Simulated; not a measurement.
## SiH₂O₂: nudged elastic band

The run: nudged elastic band of SiH₂O₂. Method and program: RKS PBE0-D4/def2-SVP.

Figures and captions count atoms from 1; the log counts them from 0 in places.

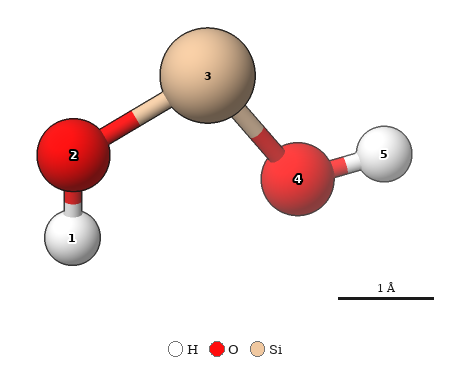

**Figure 1.** The starting structure (ball-and-stick view, seen at a tilt; atoms are numbered from 1 in the order of the input).

### Input file
```yaml
crystal:
  periodic: [false, false, false]
  atoms:
    - {symbol: H, position_ang: [-0.651503, -0.928672, -1.176135]}
    - {symbol: O, position_ang: [-0.208758, -1.392154, -0.456544]}
    - {symbol: Si, position_ang: [0.454645, -0.482015, 0.738323]}
    - {symbol: O, position_ang: [0.059400, 1.032127, 0.176084]}
    - {symbol: H, position_ang: [0.346316, 1.770814, 0.718273]}
basis:
  gaussian: {orbitals: def2-SVP}
hamiltonian: {xc: pbe0, dispersion: d4}
neb:
  images: 5
  climbing: true
  max_iterations: 40
  initial_path: idpp
  final_atoms:
    - {symbol: H, position_ang: [-0.487793, 0.426093, -0.620253]}
    - {symbol: O, position_ang: [0.015273, -1.726342, -0.467511]}
    - {symbol: Si, position_ang: [0.509582, -1.237605, 0.887086]}
    - {symbol: O, position_ang: [-0.301286, 0.894819, 0.207952]}
    - {symbol: H, position_ang: [0.264323, 1.643135, -0.007275]}
```

Machine: 2 threads of Arm Neoverse V1, 23 GiB of memory available, shared host.

Launched with:
```bash
dft run in.yaml --threads 2 --pin off --events-out ev --progress --plain --max-ram 4352MiB
```

### Output
```
Functional definition: PBE0
  name "PBE0"
  cite "Adamo & Barone, J. Chem. Phys. 110, 6158 (1999) doi:10.1063/1.478522"
  cite "Perdew, Burke & Ernzerhof, Phys. Rev. Lett. 77, 3865 (1996) doi:10.1103/PhysRevLett.77.3865"
  parent pbe
  parameter a = 0.25
  parameter kappa = 0.804
  parameter beta = 0.06672455060314922
  exchange = (1 - a)*pbe_x(kappa = kappa, mu = beta*pi^2/3) + a*exact_x
  correlation = pbe_c(beta = beta)
564 factors; integrals over basis functions are off by at most 2.5e-4 eV
mean field evaluation 1: about -11985.0924 eV, gradient 6.4e1 eV
mean field evaluation 2: about -11971.6124 eV, gradient 1.0e2 eV
mean field evaluation 4: about -11992.1677 eV, gradient 1.3e0 eV
mean field evaluation 8: about -11992.1722 eV, gradient 3.0e-2 eV
mean field -11992.17216465 eV, -440.7041984647 hartree, gradient 5.5e-5 eV, S^2 0.000000; 0 other end points of the search recorded, 0 dependent functions left out
the calculation of the forces begins
reference -11992.17218517 eV, -440.7041992187 hartree; 16, 16 occupied and 40, 40 virtual orbitals, 564 factors
566 factors; integrals over basis functions are off by at most 1.1e-3 eV
mean field evaluation 16: about -11988.0528 eV, gradient 3.6e1 eV
mean field -11990.74168936 eV, -440.6516294673 hartree, gradient 1.8e-5 eV, S^2 0.000000; 0 other end points of the search recorded, 0 dependent functions left out
[... from here on the field's lines of each further geometry are left out, up to the last ...]
WARN: NEB end point (image 0): max|allowed force component| = 6.252e-1 eV/Å (the criterion of neb.relax_end_points is 1.000e-2). That is over neb.f_tol: it is no minimum, so the barrier can be far off. Relax it first
WARN: NEB end point (image 6): max|allowed force component| = 6.856e-1 eV/Å (the criterion of neb.relax_end_points is 1.000e-2). That is over neb.f_tol: it is no minimum, so the barrier can be far off. Relax it first
NEB iter   1: max|band force component| = 4.240e0 eV/Å  barrier→ = 3.4218 eV  barrier← = 1.9930 eV  Δτ_max = 0.2000 Å  (165 SCF iters)
NEB iter   2: max|band force component| = 3.290e0 eV/Å  barrier→ = 2.1573 eV  barrier← = 0.7285 eV  Δτ_max = 0.2000 Å  (144 SCF iters)
NEB iter   3: max|band force component| = 2.115e1 eV/Å  barrier→ = 2.5258 eV  barrier← = 1.0970 eV  Δτ_max = 0.0979 Å  (142 SCF iters)
NEB iter   4: max|band force component| = 4.106e0 eV/Å  barrier→ = 1.6645 eV  barrier← = 0.2357 eV  Δτ_max = 0.0895 Å  (134 SCF iters)
NEB iter   5: max|band force component| = 1.751e0 eV/Å  barrier→ = 1.6403 eV  barrier← = 0.2115 eV  Δτ_max = 0.0621 Å  (124 SCF iters)
NEB iter   6: max|band force component| = 3.972e-1 eV/Å  barrier→ = 1.6269 eV  barrier← = 0.1981 eV  CI = image 4  Δτ_max = 0.0431 Å  (122 SCF iters)
NEB iter   7: max|band force component| = 2.214e-1 eV/Å  barrier→ = 1.6419 eV  barrier← = 0.2131 eV  CI = image 4  Δτ_max = 0.0093 Å  (120 SCF iters)
NEB iter   8: max|band force component| = 1.110e-1 eV/Å  barrier→ = 1.6398 eV  barrier← = 0.2110 eV  CI = image 4  Δτ_max = 0.0149 Å  (123 SCF iters)
NEB iter   9: max|band force component| = 1.074e-1 eV/Å  barrier→ = 1.6387 eV  barrier← = 0.2099 eV  CI = image 4  Δτ_max = 0.0156 Å  (122 SCF iters)
NEB iter  10: max|band force component| = 7.837e-2 eV/Å  barrier→ = 1.6379 eV  barrier← = 0.2091 eV  CI = image 4  Δτ_max = 0.0142 Å  (124 SCF iters)
NEB iter  11: max|band force component| = 5.993e-2 eV/Å  barrier→ = 1.6376 eV  barrier← = 0.2088 eV  CI = image 4  Δτ_max = 0.0178 Å  (119 SCF iters)
NEB iter  12: max|band force component| = 5.486e-2 eV/Å  barrier→ = 1.6376 eV  barrier← = 0.2088 eV  CI = image 4  Δτ_max = 0.0067 Å  (113 SCF iters)
the calculation of the forces begins
reference -11991.00004453 eV, -440.6611238448 hartree; 16, 16 occupied and 40, 40 virtual orbitals, 564 factors
these checks for a lower state are left out or cut short: stability, starts, cluster_reference, orbital_swaps, neighbouring_geometries, increment
566 factors; integrals over basis functions are off by at most 9.0e-4 eV
mean field -11990.57398120 eV, -440.6454663062 hartree, gradient 1.2e-6 eV, S^2 0.000000; 0 other end points of the search recorded, 0 dependent functions left out
the calculation of the forces begins
reference -11990.57400002 eV, -440.6454669976 hartree; 16, 16 occupied and 40, 40 virtual orbitals, 566 factors
NEB iter  13: max|band force component| = 6.595e-3 eV/Å  barrier→ = 1.6376 eV  barrier← = 0.2088 eV  CI = image 4  Δτ_max = 0.0000 Å  (681 SCF iters)
```

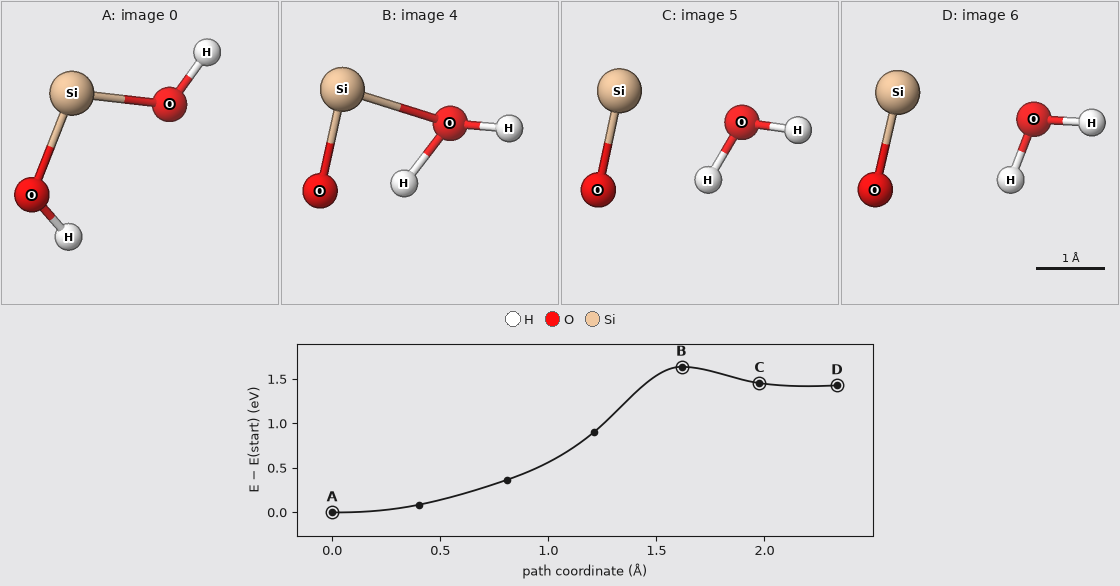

**Figure 2.** Images of the last band (counted from 0; ball-and-stick, seen at a tilt) above the energy along the path; the line is a cubic interpolation that uses the forces. The highest image is number 4, 1.638 eV above the start and 0.209 eV above the end (the climbing image); the end lies 1.429 eV above the start. The path is 2.34 Å long. The band converged in 13 iterations. The end points carry forces over 0.1 eV/Å, so they aren't fully relaxed minima and the barriers are approximate.

```
Total energy: -11990.59294287 eV, -440.6461631348 hartree
Atom 0 at    -0.274707    -0.197195    -0.590435 Å, force     0.000115    -0.000269    -0.000003 eV/Å
Atom 1 at     0.202535    -1.437220    -0.256149 Å, force    -0.000145     0.000112     0.000141 eV/Å
Atom 2 at     0.456308    -0.649642     1.100243 Å, force     0.000218    -0.000442     0.000144 eV/Å
Atom 3 at    -0.414248     0.742516     0.030883 Å, force    -0.001144    -0.001701     0.000416 eV/Å
Atom 4 at     0.030211     1.541641    -0.284541 Å, force     0.000955     0.002300    -0.000697 eV/Å
Dipole moment:     0.142814     0.604614     0.068167 e Å
```

### The last band as extended XYZ (Å, eV, eV/Å)
```
5
Properties=species:S:1:pos:R:3:forces:R:3 image=0 energy=-11992.23052
H    -0.6515   -0.9287   -1.1761   -0.0815   0.0874  -0.1323
O    -0.2088   -1.3922   -0.4565   -0.1625  -0.3826  -0.3045
Si    0.4546   -0.4820    0.7383    0.3732  -0.1371   0.6251
O     0.0594    1.0321    0.1761   -0.1748   0.3067  -0.2749
H     0.3463    1.7708    0.7183    0.0456   0.1257   0.0865
5
Properties=species:S:1:pos:R:3:forces:R:3 image=1 energy=-11992.14311
H    -0.4874   -0.7669   -1.0528   -0.0746  -0.2487  -0.1549
O    -0.1064   -1.4182   -0.4406   -0.0453  -0.0549   0.0692
Si    0.4596   -0.5227    0.8428    0.0178   0.1067  -0.0611
O    -0.1118    0.9268    0.2014    0.1182   0.0881  -0.1505
H     0.2461    1.7811    0.4492   -0.0161   0.1088   0.2973
5
Properties=species:S:1:pos:R:3:forces:R:3 image=2 energy=-11991.86493
H    -0.3697   -0.6335   -0.9151   -0.1220  -0.5123  -0.4193
O     0.0032   -1.3970   -0.4303   -0.0489  -0.1175   0.1045
Si    0.4373   -0.5457    0.9329    0.0167   0.2491  -0.0790
O    -0.2497    0.8651    0.2733    0.1091   0.1350   0.0161
H     0.1790    1.7111    0.1393    0.0452   0.2457   0.3776
5
Properties=species:S:1:pos:R:3:forces:R:3 image=3 energy=-11991.32584
H    -0.2794   -0.4498   -0.7104    0.1036  -1.6706  -0.6474
O     0.0892   -1.3638   -0.3994   -0.2707   0.3378  -0.2573
Si    0.4270   -0.5903    1.0148   -0.1780   0.8053  -0.1598
O    -0.3356    0.8060    0.2122    0.2693   0.2928   0.6740
H     0.0990    1.5980   -0.1172    0.0758   0.2347   0.3905
5
Properties=species:S:1:pos:R:3:forces:R:3 image=4 energy=-11990.59292
H    -0.2747   -0.1972   -0.5904    0.0001  -0.0003   0.0000
O     0.2025   -1.4372   -0.2561   -0.0001   0.0001   0.0001
Si    0.4563   -0.6496    1.1002    0.0002  -0.0004   0.0001
O    -0.4142    0.7425    0.0309   -0.0011  -0.0017   0.0004
H     0.0302    1.5416   -0.2845    0.0010   0.0023  -0.0007
5
Properties=species:S:1:pos:R:3:forces:R:3 image=5 energy=-11990.77652
H    -0.3564   -0.0052   -0.6469   -0.0950   0.2251  -0.0607
O     0.3394   -1.5676   -0.1017    0.0981  -0.1280   0.0921
Si    0.5018   -0.7263    1.1915    0.0433  -0.1353   0.0585
O    -0.4907    0.7750   -0.0440   -0.0581   0.0411  -0.0388
H     0.0061    1.5241   -0.3989    0.0118  -0.0029  -0.0511
5
Properties=species:S:1:pos:R:3:forces:R:3 image=6 energy=-11990.80173
H    -0.4414    0.1031   -0.7738    0.0275  -0.0547  -0.1448
O     0.4461   -1.7292    0.1007   -0.0828  -0.4874  -0.6856
Si    0.5761   -0.7770    1.2817    0.0589   0.5725   0.6626
O    -0.5073    0.8145   -0.1181   -0.1108  -0.0954   0.2791
H    -0.0734    1.5886   -0.4905    0.1072   0.0650  -0.1113
```

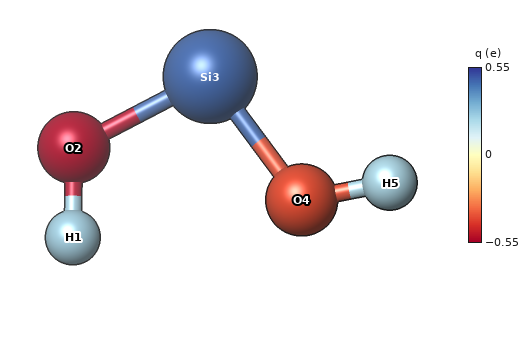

**Figure 3.** Mulliken charges, as the colour of each atom (ball-and-stick view, seen on its broad side; atoms are numbered from 1 in the order of the input). By element: H +0.20 to +0.24, O −0.52 to −0.38 and Si +0.46 e.

### Key numbers

```json
{"quantity": "outcome", "value": "converged"}
{"quantity": "highest image above the start", "value": "1.638 eV"}
{"quantity": "highest image above the end", "value": "0.209 eV"}
{"quantity": "dipole moment (one image of the band)", "value": "3.00 D"}
{"quantity": "wall time", "value": "51 s (CPU time 96 s)"}
{"quantity": "peak memory", "value": "0.31 GiB"}
```
